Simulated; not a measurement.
## Nb2CSe2 (model structure): what the settings do to the optical spectrum

Aim: to see which settings the spectrum of Nb2CSe2 (model structure) depends on, and what each costs. The cell was made here by substitution or stacking, whether or not such a phase is known.

Calculated with an electronic-structure code; DFT, PBE, plane-wave PAW, default files, scalar-relativistic, independent-particle optical response without local fields.

## Step 1: Starting point

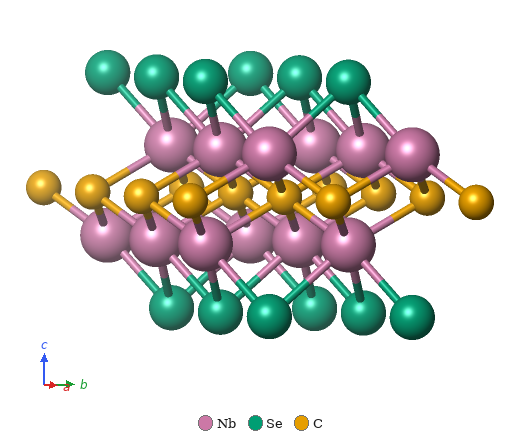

The cell as given, from the side, with the c axis up (niobium pink, selenium teal, carbon orange). 3×2×1 cells are drawn. Some periodic images of atoms are drawn too.

The cell holds 5 atoms: 2 Nb, 2 Se and 1 C. Cell: a = 3.418 Å, b = 3.418 Å, c = 34.788 Å, α = 90.0°, β = 90.0°, γ = 60.0°. All S replaced by Se in a single layer of Nb2CS2. Vacuum lies along c. The height across the vacuum is the one that the program set for its solve, not the one typed.

## Step 2: Relaxation

Spectra hang on bond lengths, so the cell is first brought to its minimum.

This step: DFT, PBE, plane-wave PAW, default files, scalar-relativistic, relaxation.

Contents of input.yaml:

```yaml
crystal:
  lattice:
    - [3.41797068, 0.0, 0.0]
    - [1.70898534, 2.96004944, 0.0]
    - [0.0, 0.0, 21.26276667]
  atoms:
    - { symbol: Nb, position: [0.33333333, 0.33333333, 0.44915454] }
    - { symbol: Nb, position: [0.66666667, 0.66666667, 0.55084546] }
    - { symbol: Se, position: [0.33333333, 0.33333333, 0.62919746] }
    - { symbol: Se, position: [0.66666667, 0.66666667, 0.37080254] }
    - { symbol: C, position: [0.0, 0.0, 0.5] }
  periodic: [true, true, false]
kpoints:
  mp_grid: { grid: [9, 9, 1] }
scf:
  occupations: { method: fermi_dirac, width: 0.05 }
hamiltonian:
  xc: pbe
  pseudopotentials: { kind: paw }
output:
  forces: true
  stress: true
relax:
  f_tol: 0.02
  max_steps: 50
  cell: {}
```

Launch:

```console
$ dft run input.yaml --threads 4 --pin off --max-ram 8192MiB --backend cpu --events-out ev --progress --plain --runs-dir out
```

Numbers of over 12 decimals in the logs are rounded to 6 here.

What it wrote:

```text
[...]
cell:  # Å, volume = 333.1765 Å³
    - [3.325483, 0.0, 0]
    - [1.662741, 2.879953, 0]
    - [0, 0, 34.788382]
  atoms:
    - { symbol: Nb, position: [0.333333, 0.333333, 0.272196] }
    - { symbol: Nb, position: [0.666667, 0.666667, 0.339007] }
    - { symbol: Se, position: [0.333333, 0.333333, 0.391091] }
    - { symbol: Se, position: [0.666667, 0.666667, 0.220112] }
    - { symbol: C, position: [0, 0, 0.305602] }
[key lines of the parts left out:]
SCF converged after 7 iterations
Free energy (F): -20297.704820 eV
Fermi energy:    -5.074400 eV
P = ½ c Tr σ = -0.0267 N/m
```

Run time: 8.2 s. Hardware: 4 threads of Intel Xeon 6975P-C (Granite Rapids), shared host; peak memory 0.79 GiB.

With the open boundary the program solves in a cell lengthened to 34.8 Å along the normal; volumes below are of that cell.

Relaxation path:

```csv
step,energy less that of the first step (eV),largest force component (eV/Å),volume (Å³)
1,0.0000,1.5498,351.97
2,-0.3071,0.1066,346.26
3,-0.3550,0.1175,337.92
4,-0.3637,0.0425,332.85
5,-0.3637,0.0009,333.18
6*,-0.3620,0.0008,333.18
```

Relaxation steps marked * repeat the geometry before them on a plane-wave basis chosen anew for their cell, so energy and pressure can jump there.

Forces are held to the 12 operations that the run works with; a distortion that breaks them can't arise in this run.

```csv
cell as run,before,after,change
a (Å),3.418,3.325,-2.7 %
b (Å),3.418,3.325,-2.7 %
```

The atoms that moved most (Å, along periodic axes as changes of fractional coordinates times the final cell, across vacuum about the mean position):

```csv
atom,dx,dy,dz,length
Se4,0.000,0.000,-0.227,0.227
Se3,0.000,0.000,0.227,0.227
Nb2,0.000,0.000,0.081,0.081
Nb1,0.000,0.000,-0.081,0.081
```

The relaxed structure:

```xyz
5
Lattice="3.3255 0.0000 0.0000 1.6627 2.8800 0.0000 0.0000 0.0000 34.7884" Properties=species:S:1:pos:R:3
Nb    1.6627    0.9600    9.4693
Nb    3.3255    1.9200   11.7935
Se    1.6627    0.9600   13.6054
Se    3.3255    1.9200    7.6573
C     0.0000    0.0000   10.6314
```

The relaxation ends with a largest force component of 7.9e-4 eV/Å.

## Step 3: Spectrum

With the density converged, the vertical transitions are summed over the zone.

This step: DFT, PBE, plane-wave PAW, default files, scalar-relativistic, independent-particle optical response without local fields.

Contents of input.yaml:

```yaml
crystal:
  lattice:
    - [3.3254829295, 0.0, 0.0]
    - [1.6627414647, 2.8799526968, 0.0]
    - [0.0, 0.0, 20.95]
  atoms:
    - { symbol: Nb, position: [0.3333333333, 0.3333333333, 0.4445292573] }
    - { symbol: Nb, position: [0.6666666667, 0.6666666667, 0.5554707427] }
    - { symbol: Se, position: [0.3333333333, 0.3333333333, 0.6419596905] }
    - { symbol: Se, position: [0.6666666667, 0.6666666667, 0.3580403095] }
    - { symbol: C, position: [0.0, 0.0, 0.5] }
kpoints:
  mp_grid: { grid: [12, 12, 1] }
scf:
  occupations: { method: fermi_dirac, width: 0.05 }
hamiltonian:
  xc: pbe
  pseudopotentials: { kind: paw }
output:
  optics:
    e_range: [0, 20]
    de: 0.05
    sigma: 0.1
    drude_damping: 0.03
    nscf_kmesh: { grid: [18, 18, 1] }
    bands: { spectra_wanted_up_to: 20 }
```

What it wrote:

```text
[...]
Crystal: 5 atoms, lattice volume = 200.643 Å³
Basis set: ecut = 420 eV, 3983 PW (Γ)
Bands: 38, of which v1, the nominal top of the filled ones, is band 31 counted from 1 (30 counted from 0)
[...]
k-points: 19 of 144
[...]
SCF 1 converged in 10 iterations: F = -20297.700562 eV  dr2 = 8.65e-12
[...]
SCF converged after 10 iterations
Free energy (F): -20297.700562 eV
[...]
Fermi energy:    2.883573 eV
[...]
(head of the table of spectra)
# intraband_term = drude
# n_periodic_directions = 2
# eps1_interband_at_0(xx yy zz xy xz yz) = 30.221154 30.221154 7.736407 0.000000 0.000000 -0.000000
# eps1_interband_at_0_completed(xx yy zz) = 30.237696 30.237696 7.753256
# k_sum = mesh_cells
# eps2_relative_error = 0.0011
# drude_weight_relative_error = 0.0022
# eps1_interband_at_0_relative_error = 0.0083
# f_sum_interband_n_eff(xx yy zz) = 36.745814 36.745814 37.433836
# f_sum_interband_n_eff_momentum_only(xx yy zz) = 34.321356 34.321356 34.955856
# fermi_ev = 2.912981
# fermi_mp_grid = 18 18 1
# fermi_mp_shift = 0 0 0
# occupation_method = fermi_dirac
# smearing_width_ev = 5e-2
# drude_damping_ev = 3e-2
# drude_plasma_energy_squared_ev2(xx yy zz xy xz yz) = 5.443535 5.443535 0.000000 0.000000 0.000000 0.000000
# drude_plasma_energy_ev(xx yy zz) = 2.333138 2.333138 0.000000
# f_sum_intraband_n_eff(xx yy zz) = 0.792119 0.792119 0.000000
# f_sum_n_eff(xx yy zz) = 37.537933 37.537933 37.433836 of n_electrons = 62.000000
```

Run time: 36 s. Hardware: 4 threads; peak memory 1.8 GiB; 2.3 min of CPU time.

Read-outs, printed or worked out from the files:

```
strongest absorbance peak                           : 3.461 eV
peak absorbance                                     : 23.20 %
bands summed                                        : 113
spectra valid up to                                 : 27.84 eV
program's estimate of the k-sum error in Im epsilon : 0.11 %
electrons in the f-sum                              : 37.54
```

The absorbance of the free sheet, E ∥ x or y has structure finer than the step of the table below, so its rows give means over 1 eV, whole bins alone (the curve runs from 0.3 to 20 eV). Peaks (eV: height): 3.5: 23.2, 4.7: 22.5, 5.8: 18.1, 6.5: 21.8, 7.3: 19.9, 8.8: 19.0, 10.4: 19.6.

Table of absorbance of the free sheet, E ∥ x or y by photon energy; means over each step:

```csv
photon energy (eV),"absorbance of the free sheet, E ∥ x or y (%)"
1,11.8
2,8.56
3,15.2
4,19.6
5,19.0
6,15.4
7,18.1
8,15.4
9,17.1
10,16.6
11,14.3
12,12.1
13,11.4
14,10.1
15,8.71
16,6.87
17,5.77
18,5.19
19,4.18
```

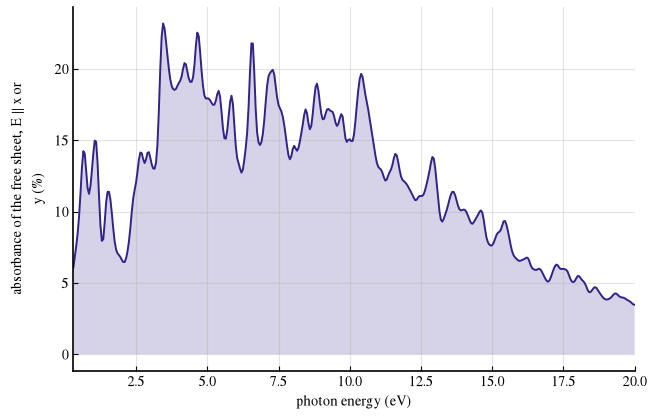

Absorbance of the free sheet, E ∥ x or y, plotted against photon energy.

## Step 4: Functional LDA

The cell stays as it is, so only the potential changes with the functional.

This step: DFT, LDA, plane-wave PAW, default files, scalar-relativistic, independent-particle optical response without local fields.

Changes to input.yaml since step 3:

```diff
@@ -16,3 +16,3 @@
 hamiltonian:
-  xc: pbe
+  xc: lda
   pseudopotentials: { kind: paw }
```

What it wrote:

```text
[...]
Crystal: 5 atoms, lattice volume = 200.643 Å³
Basis set: ecut = 420 eV, 3983 PW (Γ)
Bands: 38, of which v1, the nominal top of the filled ones, is band 31 counted from 1 (30 counted from 0)
[...]
k-points: 19 of 144
[...]
SCF 1 converged in 11 iterations: F = -19898.785236 eV  dr2 = 7.28e-13
[...]
SCF converged after 11 iterations
Free energy (F): -19898.785236 eV
[...]
Fermi energy:    2.594375 eV
[...]
(head of the table of spectra)
# intraband_term = drude
# n_periodic_directions = 2
[...]
# eps1_interband_at_0_completed(xx yy zz) = 31.065086 31.065086 7.816618
# k_sum = mesh_cells
# eps2_relative_error = 0.0012
# drude_weight_relative_error = 0.0021
# eps1_interband_at_0_relative_error = 0.0103
# f_sum_interband_n_eff(xx yy zz) = 36.773912 36.773912 37.451130
# f_sum_interband_n_eff_momentum_only(xx yy zz) = 34.414294 34.414294 35.040799
# fermi_ev = 2.623558
# fermi_mp_grid = 18 18 1
# fermi_mp_shift = 0 0 0
# occupation_method = fermi_dirac
# smearing_width_ev = 5e-2
# drude_damping_ev = 3e-2
[...]
# drude_plasma_energy_ev(xx yy zz) = 2.330858 2.330858 0.000000
# f_sum_intraband_n_eff(xx yy zz) = 0.790571 0.790571 0.000000
# f_sum_n_eff(xx yy zz) = 37.564484 37.564484 37.451130 of n_electrons = 62.000000
```

Run time: 36 s. Hardware: 4 threads; peak memory 1.8 GiB; 2.3 min of CPU time.

Read-outs, printed or worked out from the files:

- strongest absorbance peak: 3.434 eV
- peak absorbance: 23.53 %
- spectra valid up to: 27.98 eV
- program's estimate of the k-sum error in Im epsilon: 0.12 %
- electrons in the f-sum: 37.56

The absorbance of the free sheet has structure finer than the step of the table below, so its rows give means over 1 eV, whole bins alone (the curve runs from 0.3 to 20 eV). Peaks (eV: height): base run 3.5: 23.2, 4.7: 22.5, 5.8: 18.1, 6.5: 21.8, 7.3: 19.9, 8.8: 19.0, 10.4: 19.6; functional LDA 3.5: 23.5, 4.7: 22.3, 5.8: 18.0, 6.5: 21.9, 7.2: 20.4, 8.8: 18.0, 10.4: 19.3.

The runs together. Absorbance of the free sheet against photon energy; means over each step:

```csv
photon energy (eV),base run (%),functional LDA (%)
1,11.8,11.8
2,8.56,8.84
3,15.2,15.7
4,19.6,19.8
5,19.0,18.9
6,15.4,15.6
7,18.1,18.2
8,15.4,15.5
9,17.1,17.0
10,16.6,16.4
11,14.3,13.9
12,12.1,12.1
13,11.4,11.2
14,10.1,9.95
15,8.71,8.67
16,6.87,6.75
17,5.77,5.80
18,5.19,5.13
19,4.18,4.09
```

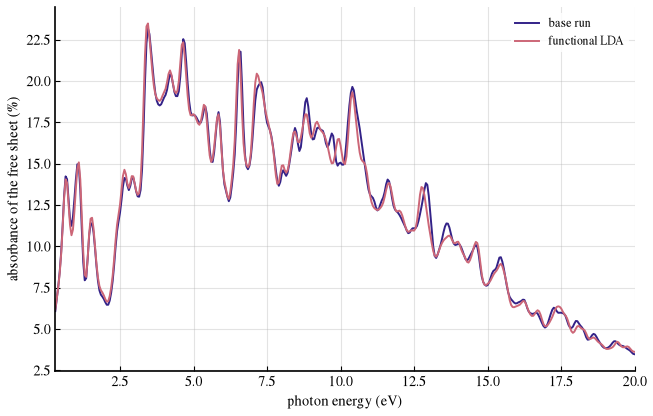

Absorbance of the free sheet, plotted against photon energy.

The strongest peak goes from 3.46 to 3.43 eV, at about the same cost.

## Step 5: Functional PBEsol

Another local or semilocal functional on the same cell shows how much of the result is the choice of functional.

This step: DFT, PBEsol, plane-wave PAW, default files, scalar-relativistic, independent-particle optical response without local fields.

Changes to input.yaml since step 4:

```diff
@@ -16,3 +16,3 @@
 hamiltonian:
-  xc: lda
+  xc: pbesol
   pseudopotentials: { kind: paw }
```

What it wrote:

```text
[...]
Crystal: 5 atoms, lattice volume = 200.643 Å³
Basis set: ecut = 420 eV, 3983 PW (Γ)
Bands: 38, of which v1, the nominal top of the filled ones, is band 31 counted from 1 (30 counted from 0)
[...]
k-points: 19 of 144
[...]
SCF 1 converged in 10 iterations: F = -20090.210848 eV  dr2 = 1.72e-12
[...]
SCF converged after 10 iterations
Free energy (F): -20090.210848 eV
[...]
Fermi energy:    2.790996 eV
[...]
(head of the table of spectra)
# intraband_term = drude
# n_periodic_directions = 2
[...]
# eps1_interband_at_0_completed(xx yy zz) = 31.034493 31.034493 7.762508
# k_sum = mesh_cells
# eps2_relative_error = 0.0012
# drude_weight_relative_error = 0.0023
# eps1_interband_at_0_relative_error = 0.0107
# f_sum_interband_n_eff(xx yy zz) = 36.778111 36.778111 37.469151
# f_sum_interband_n_eff_momentum_only(xx yy zz) = 34.380947 34.380947 35.017253
# fermi_ev = 2.821084
# fermi_mp_grid = 18 18 1
# fermi_mp_shift = 0 0 0
# occupation_method = fermi_dirac
# smearing_width_ev = 5e-2
# drude_damping_ev = 3e-2
[...]
# drude_plasma_energy_ev(xx yy zz) = 2.338554 2.338554 0.000000
# f_sum_intraband_n_eff(xx yy zz) = 0.795801 0.795801 0.000000
# f_sum_n_eff(xx yy zz) = 37.573912 37.573912 37.469151 of n_electrons = 62.000000
```

The job ended after 36 s (4 threads; peak memory 1.8 GiB; 2.3 min of CPU time).

Read-outs, printed or worked out from the files:

- strongest absorbance peak: 3.459 eV
- peak absorbance: 23.65 %
- spectra valid up to: 27.88 eV
- electrons in the f-sum: 37.57

The absorbance of the free sheet has structure finer than the step of the table below, so its rows give means over 1 eV, whole bins alone (the curve runs from 0.3 to 20 eV). Peaks (eV: height): base run 3.5: 23.2, 4.7: 22.5, 5.8: 18.1, 6.5: 21.8, 7.3: 19.9, 8.8: 19.0, 10.4: 19.6; functional PBEsol 3.5: 23.6, 4.7: 22.5, 5.8: 18.0, 6.6: 22.2, 7.2: 20.3, 8.8: 18.6, 10.3: 19.5.

The runs together. The absorbance of the free sheet by photon energy; means over each step:

```csv
photon energy (eV),base run (%),functional PBEsol (%)
1,11.8,11.7
2,8.56,8.74
3,15.2,15.4
4,19.6,19.8
5,19.0,19.0
6,15.4,15.4
7,18.1,18.4
8,15.4,15.7
9,17.1,17.3
10,16.6,16.7
11,14.3,14.0
12,12.1,11.9
13,11.4,11.2
14,10.1,9.98
15,8.71,8.63
16,6.87,6.76
17,5.77,5.76
18,5.19,5.12
19,4.18,4.11
```

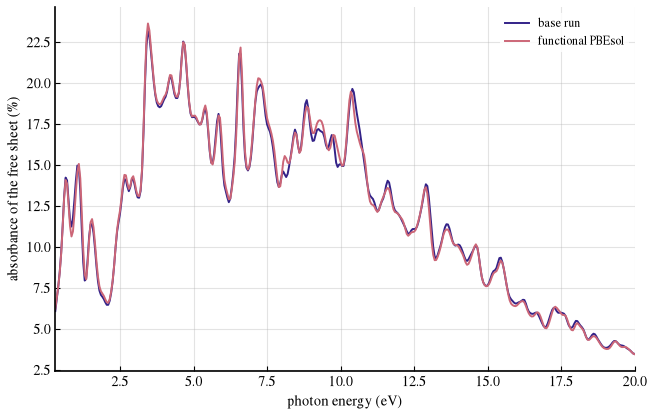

Absorbance of the free sheet, plotted against photon energy.

The strongest peak stays at 3.46 eV, at about the same cost.

## Step 6: The ladder

Times are for 4 threads of Intel Xeon 6975P-C (Granite Rapids), shared host. Results by setting:

```csv
no.,run,strongest absorbance peak (eV),time,memory (GiB)
1,spectrum,3.461,36 s,1.8
2,functional LDA,3.434,36 s,1.8
3,functional PBEsol,3.459,36 s,1.8
```

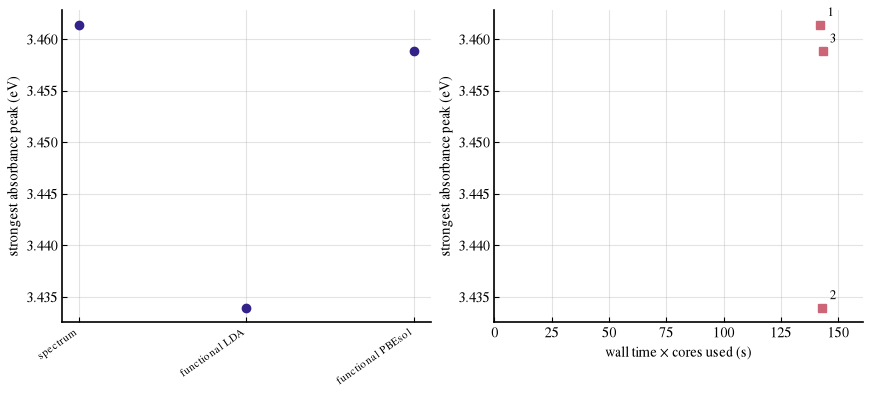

The series as plots; the last panel sets the first result against cost, with the runs numbered as in the table.

## Step 7: What came out

| Quantity | Value |
| --- | --- |
| strongest absorbance peak | 3.46 eV |
| peak absorbance | 23.2 % |

In words: In the base run the highest peak of the absorbance, the carriers’ rise at the lowest energies apart, is 23.2 % of normally incident light, at 3.46 eV (E ∥ x, up to 20 eV). The carriers' damping of 0.03 eV is typed, not computed; it shapes the response at the lowest energies. The run has no spin polarisation; magnetic order or correlation, untested here, could change the spectrum. In the base run the cell is 20.9 Å high, and the in-plane polarisability is (ε − 1) times that height over 4π; a run in another cell uses its own height. The Fermi-Dirac width of 0.05 eV acts as an electron temperature of 580 K in the carriers' term.

[Logs are printed without paths, hosts, clocks, repeated set-up lines and the standing remarks that a program may print on its own settings, such as how far it seeks lower states.]

[Hosts, paths, dates, database ids (printed as entryN), source tags and the programs' standing remarks are cut or masked in the printed files.]
